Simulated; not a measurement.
## Geometry relaxation of CoGe18Si17 (charge +1) (part 1 of 4)

- system: CoGe18Si17 (defect cell, 36 atoms in the cell, total charge +1)
- method: DFT PBE, scalar-relativistic, plane waves, PAW, spin-polarised

The structure derives from a Materials Project entry. It belongs to a series of runs on one base structure; here: Co on a Si site (b), charge +1, atoms relaxed at the host's cell.

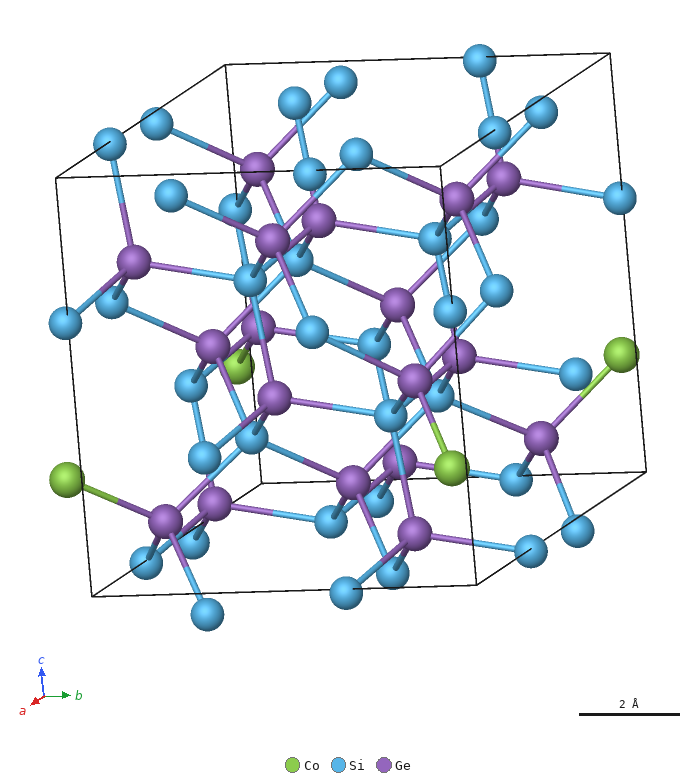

Fig. 1: The starting structure (ball-and-stick view of the cell of the calculation, seen slightly off an axis; bonded neighbours outside the cell are drawn too). An atom can appear more than once, as a periodic image. Near neighbours in the periodic cell (some may lie outside the picture): Co has 4 Ge at 2.30 to 2.36 Å; Si has 4 Ge at 2.41 to 2.46 Å; Ge has 1 Co at 2.30 to 2.36 Å and 3 Si at 2.41 to 2.46 Å; Ge has 4 Si at 2.42 to 2.45 Å.

Input:
```yaml
crystal:
  lattice:
    - [-5.9144535465, 3.4147113472, -6.5099938009]
    - [5.9144535465, 3.4147113472, -6.5099938009]
    - [0.0, -6.8294226944, -6.5099938009]
  atoms:
    - { symbol: Co, position: [0.9297296638, 0.9296829236, 0.2621311496], spin: 3.0 }
    - { symbol: Si, position: [0.263187357, 0.9311178793, 0.9316561312] }
    - { symbol: Si, position: [0.5986157086, 0.2634615939, 0.2639142293] }
    - { symbol: Si, position: [0.2632313666, 0.5989696276, 0.2638986828] }
    - { symbol: Si, position: [0.9307754844, 0.2634329806, 0.9316023772] }
    - { symbol: Si, position: [0.59856295, 0.9311951471, 0.5961703556] }
    - { symbol: Si, position: [0.2642767888, 0.2645949487, 0.597351019] }
    - { symbol: Si, position: [0.5977844122, 0.5981391014, 0.9309396142] }
    - { symbol: Si, position: [0.9308981258, 0.5988586615, 0.5961748863] }
    - { symbol: Si, position: [0.316785137, 0.9866170955, 0.3192893976] }
    - { symbol: Si, position: [0.6544042563, 0.9877626874, 0.9874406868] }
    - { symbol: Si, position: [0.9863138893, 0.3170871502, 0.3193322999] }
    - { symbol: Si, position: [0.6544594735, 0.6546914111, 0.3206624512] }
    - { symbol: Si, position: [0.3197164198, 0.32010913, 0.9859550893] }
    - { symbol: Si, position: [0.9862845799, 0.986633586, 0.6498412005] }
    - { symbol: Si, position: [0.6529315585, 0.3200400674, 0.6527968663] }
    - { symbol: Si, position: [0.987536224, 0.6546778432, 0.9874461864] }
    - { symbol: Si, position: [0.3197028651, 0.6532562853, 0.6527859321] }
    - { symbol: Ge, position: [0.0499632611, 0.0503079191, 0.3841246669] }
    - { symbol: Ge, position: [0.3893843153, 0.0558445278, 0.0552364138] }
    - { symbol: Ge, position: [0.7222885542, 0.3896621803, 0.3885322536] }
    - { symbol: Ge, position: [0.3894428139, 0.7225925041, 0.3885443372] }
    - { symbol: Ge, position: [0.0554257112, 0.3896272555, 0.0552726261] }
    - { symbol: Ge, position: [0.7222376212, 0.055754248, 0.7224046517] }
    - { symbol: Ge, position: [0.3890105512, 0.389329705, 0.7220241281] }
    - { symbol: Ge, position: [0.7224244041, 0.7226330201, 0.0555388294] }
    - { symbol: Ge, position: [0.0554177963, 0.7225955193, 0.7224118617] }
    - { symbol: Ge, position: [0.4439815401, 0.1113238694, 0.4440073351] }
    - { symbol: Ge, position: [0.7804315005, 0.1058313907, 0.1172777009] }
    - { symbol: Ge, position: [0.1110645428, 0.4443486157, 0.4439698125] }
    - { symbol: Ge, position: [0.7843793304, 0.7859604072, 0.4356815871] }
    - { symbol: Ge, position: [0.4444150751, 0.4447412576, 0.1099628888] }
    - { symbol: Ge, position: [0.1110157973, 0.1112734379, 0.7770981937] }
    - { symbol: Ge, position: [0.7767768729, 0.4448205342, 0.7774874445] }
    - { symbol: Ge, position: [0.1075193714, 0.7851651856, 0.1149031944] }
    - { symbol: Ge, position: [0.4444571376, 0.777121805, 0.7774729429] }
  host:
    lattice:
      - [3.942969031, 0.0, 0.0]
      - [-1.9714845155, 3.4147113472, 0.0]
      - [0.0, 0.0, 6.5099938009]
    atoms:
      - { symbol: Si, position: [0.6666666667, 0.3333333333, 0.8746386437] }
      - { symbol: Si, position: [0.3333333333, 0.6666666667, 0.3746386437] }
      - { symbol: Ge, position: [0.6666666667, 0.3333333333, 0.5003603563] }
      - { symbol: Ge, position: [0.3333333333, 0.6666666667, 0.0003603563] }
total_charge: 1
basis:
  ecutwfc: 420
  xc_grid: 2
kpoints:
  mp_grid: { grid: [2, 2, 2], shift: [0.5, 0.5, 0.5] }
hamiltonian:
  xc: pbe
scf:
  occupations: { method: gaussian, width: 0.02 }
output:
  forces: true
  stress: false
  eigenvalues: true
  populations: true
  charged_corrections:
    defect_position: [0.93067601, 0.93067601, 0.26400934]
    epsilon: [[14.1614, 0.0, 0.0], [0.0, 14.1614, 0.0], [0.0, 0.0, 15.2747]]
  write_density: true
  write_potential: true
  elf: true
  volumetric_format: npy
magnetization:
  spin_polarized: true
relax:
  adjacent_minimum: "off"
  f_tol: 0.025
  max_steps: 45
```

Run as:
```bash
dft run input.yaml --threads 4 --pin off --max-ram 10240MiB --backend cpu --events-out ev --progress --plain --runs-dir out
```

What the program printed:
```
Engine: dft, x86_64-unknown-linux-gnu
Pseudopotentials: kind: paw
Pseudopotential: Co, paw, valence charge 17, recommended cutoff 420 eV (normal), Co.paw
Pseudopotential: Si, paw, valence charge 4, recommended cutoff 420 eV (normal), Si.paw
Pseudopotential: Ge, paw, valence charge 14, recommended cutoff 420 eV (normal), Ge.paw
Functional definition: PBE
  parameter kappa = 0.804
  parameter beta = 0.06672455060314922
  exchange = pbe_x(kappa = kappa, mu = beta*pi^2/3)
  correlation = pbe_c(beta = beta)
Crystal: 36 atoms, lattice volume = 788.861 Å³
Basis set: ecut = 420 eV, 15405 PW (Γ), exchange–correlation on 128×128×128 points (8 copies of the dense FFT grid, shifted against one another)
Bands: 206, of which v1, the nominal top of the filled ones, is band 168 counted from 1 (167 counted from 0)
Symmetry: 1 space group operations
Space group: P1 (ITA 1), of the structure as read, at distance tolerance 9.2e-5 Å
Magnetic group: BNS 1.1 (UNI 1), of the structure as read, at distance tolerance 9.2e-5 Å
k-points: 4 of 8 (time reversal used)
Non-local potential: Co, projectors of the file, l = 0: 3, l = 1: 2, l = 2: 3, l = 3: 1
Non-local potential: Si, projectors of the file, l = 0: 2, l = 1: 2, l = 2: 2
Non-local potential: Ge, projectors of the file, l = 0: 2, l = 1: 2, l = 2: 3, l = 3: 1
PAW form: soft (Blöchl's): semilocal exchange-correlation on the pseudo side does not see the compensation charge
PAW one-centre angular grid: Co, 590 points (default); XC on 64 Gauss nodes
PAW one-centre angular grid: Si, 110 points (default); XC on 64 Gauss nodes
PAW one-centre angular grid: Ge, 590 points (default); XC on 64 Gauss nodes
Initial density: superposition of atomic densities (chi_scale 0.1, normalization cell)
Starting moments: Σ|m| = 3 μB on 1 of 36 sites
Initial wavefunctions: pseudopotential atomic-orbital guess
Functional: x = pbe(κ = 0.804, μ = 0.2195149727645171), c = pbe(β = 0.06672455060314922)
SCF iter   1: F=—  HF=-93248.136004 eV  |F-HF|=—  |Δ(HF+E_count)|=         —  Δρ=2.45e-2 (↑1.95e-2 ↓2.45e-2)  dr2=1.14e1  dr2_m=7.06e-1  M=2.000 μB ∫|m|=2.735 μB  β_m=0.30  ethr=3.10e-3  ⟨swp⟩=6.0  Hψ=6119  notcnv=0  defer=37
Mixer restart at iter 1: flushing history
preconditioner: auto → Kerker (q_TF=auto, 2.367 Å⁻¹)  [metal: Δε(μ)=0.004 eV  Ē_g=7.816 eV  σ=0.020 eV  W_gap=0.11  n_scr=196 (ndim 8)  ℏωp=16.1 eV  f_vac=0.000  D(μ)=16.50/eV (n_scr^D=94)]
spin=Collinear: Kerker preconditioning applied to the charge; magnetization (m = ρ↑ − ρ↓) channel mixes plain (no charge-response kernel on spin).
SCF iter   2: F=—  HF=-93248.372989 eV  |F-HF|=—  |Δ(HF+E_count)|=   2.37e-1  Δρ=1.95e-2 (↑1.63e-2 ↓1.95e-2)  dr2=7.63e0  dr2_m=6.34e-1  M=2.000 μB ∫|m|=2.582 μB  β_m=0.53  ethr=3.10e-3  ⟨swp⟩=2.0  Hψ=2083  notcnv=0  defer=67
preconditioner: auto → Resta (q_TF=auto, 2.367 Å⁻¹)  ε∞=5.3  [insulator: Δε(μ)=0.111 eV  Ē_g=7.790 eV  σ=0.020 eV  W_gap=0.63  n_scr=196 (ndim 8)  ℏωp=16.1 eV  f_vac=0.000  D(μ)=22.67/eV (n_scr^D=154)  ε∞_Penn≈5.3]
spin=Collinear: Resta preconditioning applied to the charge; magnetization (m = ρ↑ − ρ↓) channel mixes plain (no charge-response kernel on spin).
SCF iter   3: F=—  HF=-93248.252398 eV  |F-HF|=—  |Δ(HF+E_count)|=   1.21e-1  Δρ=1.41e-2 (↑3.31e-3 ↓1.41e-2)  dr2=2.28e0  dr2_m=2.99e-1  M=2.000 μB ∫|m|=2.385 μB  β_m=0.59  ethr=2.27e-3  ⟨swp⟩=2.5  Hψ=1871  notcnv=0  defer=255
SCF iter   4: F=—  HF=-93248.136218 eV  |F-HF|=—  |Δ(HF+E_count)|=   1.16e-1  Δρ=1.15e-2 (↑1.15e-2 ↓4.09e-3)  dr2=1.04e0  dr2_m=1.28e-1  M=1.852 μB ∫|m|=2.268 μB  β_m=0.64  ethr=6.78e-4  ⟨swp⟩=3.8  Hψ=3373  notcnv=0  defer=257
SCF iter   5: F=—  HF=-93248.311822 eV  |F-HF|=—  |Δ(HF+E_count)|=   1.76e-1  Δρ=6.98e-3 (↑6.98e-3 ↓2.37e-3)  dr2=4.27e-1  dr2_m=4.42e-2  M=1.730 μB ∫|m|=2.126 μB  β_m=0.82  ethr=3.09e-4  ⟨swp⟩=2.0  Hψ=3163  notcnv=0  defer=257
SCF iter   6: F=—  HF=-93248.359915 eV  |F-HF|=—  |Δ(HF+E_count)|=   4.81e-2  Δρ=1.58e-3 (↑1.58e-3 ↓1.03e-3)  dr2=8.03e-3  dr2_m=1.06e-2  M=1.547 μB ∫|m|=1.925 μB  β_m=0.73  ethr=1.27e-4  ⟨swp⟩=3.0  Hψ=3177  notcnv=0  defer=258
SCF iter   7: F=—  HF=-93248.377383 eV  |F-HF|=—  |Δ(HF+E_count)|=         —  Δρ=5.45e-3 (↑3.59e-3 ↓5.45e-3)  dr2=2.79e-2  dr2_m=1.46e-1  M=1.004 μB ∫|m|=1.446 μB  β_m=0.73  ethr=2.39e-6  ⟨swp⟩=2.5  Hψ=3181  notcnv=0  defer=258
SCF iter   8: F=—  HF=-93248.361043 eV  |F-HF|=—  |Δ(HF+E_count)|=   1.63e-2  Δρ=2.73e-3 (↑2.73e-3 ↓1.84e-3)  dr2=1.34e-1  dr2_m=2.80e-3  M=0.995 μB ∫|m|=1.280 μB  β_m=0.82  ethr=2.39e-6  ⟨swp⟩=3.0  Hψ=3159  notcnv=0  defer=258
SCF iter   9: F=—  HF=-93248.378084 eV  |F-HF|=—  |Δ(HF+E_count)|=   1.70e-2  Δρ=1.64e-3 (↑1.18e-3 ↓1.64e-3)  dr2=3.92e-3  dr2_m=1.40e-2  M=0.906 μB ∫|m|=1.199 μB  β_m=0.91  ethr=2.39e-6  ⟨swp⟩=3.0  Hψ=3121  notcnv=0  defer=258
SCF iter  10: F=—  HF=-93248.385035 eV  |F-HF|=—  |Δ(HF+E_count)|=   6.95e-3  Δρ=3.03e-3 (↑3.03e-3 ↓2.05e-3)  dr2=2.15e-2  dr2_m=4.61e-2  M=0.497 μB ∫|m|=0.827 μB  β_m=0.91  ethr=1.17e-6  ⟨swp⟩=2.8  Hψ=3176  notcnv=0  defer=256
SCF iter  11: F=—  HF=-93248.388991 eV  |F-HF|=—  |Δ(HF+E_count)|=   3.96e-3  Δρ=3.67e-3 (↑3.67e-3 ↓2.17e-3)  dr2=3.48e-2  dr2_m=6.10e-2  M=0.253 μB ∫|m|=0.591 μB  β_m=0.57  ethr=1.17e-6  ⟨swp⟩=2.0  Hψ=3115  notcnv=0  defer=256
SCF iter  12: F=-93248.293864 eV  HF=-93248.389976 eV  |F-HF|=9.61e-2  |Δ(HF+E_count)|=   9.85e-4  Δρ=2.16e-3 (↑2.12e-3 ↓2.16e-3)  dr2=1.12e-1  dr2_m=3.29e-4  M=0.385 μB ∫|m|=0.547 μB  β_m=0.69  ethr=1.17e-6  ⟨swp⟩=3.0  Hψ=3341  notcnv=0  defer=256
SCF iter  13: F=-93248.387955 eV  HF=-93248.388877 eV  |F-HF|=9.23e-4  |Δ(HF+E_count)|=   1.10e-3  Δρ=1.36e-3 (↑1.36e-3 ↓1.07e-3)  dr2=1.06e-3  dr2_m=1.06e-2  M=0.073 μB ∫|m|=0.266 μB  β_m=0.37  ethr=1.17e-6  ⟨swp⟩=3.0  Hψ=3454  notcnv=0  defer=256
SCF iter  14: F=-93248.388815 eV  HF=-93248.390496 eV  |F-HF|=1.68e-3  |Δ(HF+E_count)|=   1.62e-3  Δρ=4.19e-4 (↑2.50e-4 ↓4.19e-4)  dr2=2.19e-3  dr2_m=6.19e-4  M=0.006 μB ∫|m|=0.097 μB  β_m=0.74  ethr=3.17e-7  ⟨swp⟩=3.0  Hψ=3179  notcnv=0  defer=256
SCF iter  15: F=-93248.387792 eV  HF=-93248.390783 eV  |F-HF|=2.99e-3  |Δ(HF+E_count)|=   2.87e-4  Δρ=6.74e-4 (↑6.74e-4 ↓5.72e-4)  dr2=3.58e-3  dr2_m=2.60e-3  M=-0.034 μB ∫|m|=0.104 μB  β_m=0.87  ethr=3.17e-7  ⟨swp⟩=2.9  Hψ=3140  notcnv=0  defer=256  recentre
SCF iter  16: F=-93248.390437 eV  HF=-93248.390801 eV  |F-HF|=3.63e-4  |Δ(HF+E_count)|=   1.72e-5  Δρ=1.62e-4 (↑8.64e-5 ↓1.62e-4)  dr2=4.63e-4  dr2_m=5.55e-5  M=-0.000 μB ∫|m|=0.014 μB  β_m=0.80  ethr=3.17e-7  ⟨swp⟩=2.0  Hψ=3016  notcnv=0  defer=256
SCF iter  17: F=-93248.390370 eV  HF=-93248.390845 eV  |F-HF|=4.75e-4  |Δ(HF+E_count)|=   4.42e-5  Δρ=2.83e-4 (↑2.83e-4 ↓1.14e-4)  dr2=5.27e-4  dr2_m=2.68e-4  M=0.001 μB ∫|m|=0.027 μB  β_m=0.81  ethr=1.38e-7  ⟨swp⟩=2.0  Hψ=2987  notcnv=0  defer=256
SCF iter  18: F=-93248.390732 eV  HF=-93248.390809 eV  |F-HF|=7.68e-5  |Δ(HF+E_count)|=   3.59e-5  Δρ=8.80e-5 (↑8.80e-5 ↓2.32e-5)  dr2=8.27e-5  dr2_m=1.79e-5  M=0.000 μB ∫|m|=0.008 μB  β_m=0.76  ethr=1.38e-7  ⟨swp⟩=2.0  Hψ=2452  notcnv=0  defer=256
SCF iter  19: F=-93248.390800 eV  HF=-93248.390801 eV  |F-HF|=7.88e-7  |Δ(HF+E_count)|=   8.10e-6  Δρ=1.69e-5 (↑1.69e-5 ↓8.25e-6)  dr2=1.91e-6  dr2_m=7.82e-7  M=-0.000 μB ∫|m|=0.003 μB  β_m=0.88  ethr=2.46e-8  ⟨swp⟩=2.0  Hψ=2965  notcnv=0  defer=256
SCF iter  20: F=-93248.390801 eV  HF=-93248.390802 eV  |F-HF|=5.63e-7  |Δ(HF+E_count)|=   7.78e-7  Δρ=9.74e-6 (↑9.74e-6 ↓2.78e-6)  dr2=6.39e-7  dr2_m=1.90e-7  M=-0.000 μB ∫|m|=0.001 μB  β_m=0.91  ethr=5.67e-10  ⟨swp⟩=2.0  Hψ=2989  notcnv=0  defer=256
SCF iter  21: F=-93248.390798 eV  HF=-93248.390802 eV  |F-HF|=3.56e-6  |Δ(HF+E_count)|=   2.21e-7  Δρ=1.17e-5 (↑1.08e-5 ↓1.17e-5)  dr2=3.71e-6  dr2_m=5.27e-9  M=0.000 μB ∫|m|=0.000 μB  ethr=1.90e-10  ⟨swp⟩=15.0  Hψ=14047  notcnv=0
at 2 of the mixer's solves, the last at iteration 12, it left a direction of its history that read negative out of its fit and stepped the other way along it
WARN: the starting moments were not kept: the SCF closed with an absolute magnetisation of 4.1e-4 μB, where they sum to 3 μB in size (1 site). That is at most 0.1 of that sum. Measured as dr2_m measures the in/out step, that magnetisation stands 3.0e-8 eV from none, at or under the dr2_threshold of 1.6e-5 eV: it is no larger than a step whose dr2_m would equal this threshold. The system may hold no moment; this SCF shows only that its start led to no more than that. To try another start: raise the starting moments (crystal.atoms[].spin, magnetization.per_species, magnetization.initial_magnetization, or on a non-collinear deck that types none of these the spinor_matrix: blocks that start its atoms; where the total moment is fixed, keep their sum and leave initial_magnetization as it is; typed ones take the place of any that the run laid by itself, positive ones on a crystal's lanthanoids without a Hubbard term where scf.initial_density.shell_occupations: [] is typed) or, if the notice of its spin-set hold's release reads "site moments contracting" or "site moments show no strong build", lengthen the hold (scf.mixing.spin_hold: { on: { confirm: 4 } }). Each may lead to a state that holds a moment. A second SCF, from the converged charge density, with the starting moments and any scf.initial_density.shell_occupations laid on it anew, would have followed, and was not run: the deck does not ask for one (magnetization.retry_lost_moments is false, the default). To let it run, set magnetization.retry_lost_moments: true and run the deck again, where that key's refused combinations let it; where memory then withholds it, that run's warning says so.
SCF 1 converged in 21 iterations: F = -93248.390798 eV  dr2 = 3.71e-6
  greatest PAW one-centre occupation: 1.001 electrons in one spin orbital (limit 2), on the Co atom at site 0 (counted from 0), in its partial waves of l = 1
relax step   1: F+E_penalty+E_count = -93248.39079826 eV  Δ(F+E_penalty+E_count) = +0.000e0 eV  max|allowed force component| = 3.435e-1 eV/Å  Δτ_max = 0.0000 Å  (21 SCF iters, dr2 threshold 1.56e-5 eV, accepted)
Initial density: handed on by an earlier stage of this run
Starting moments: Σ|m| = 3 μB on 1 of 36 sites; this step starts from the density that it was given
Initial wavefunctions: those handed on with the density
iter 1 solved again at ethr=2.41e-6 eV; its pass at ethr=3.10e-3 eV (dr2=8.10e-3 eV) is discarded
```

Time and hardware: the PBE relaxation behind this (36 atoms in its input) took 6.2 min (wall time) on 4 threads of Intel Xeon Platinum 8259CL (Skylake/Cascade Lake), with a peak memory of 3.5 GiB. The machine was shared with other jobs. The program was a development build.
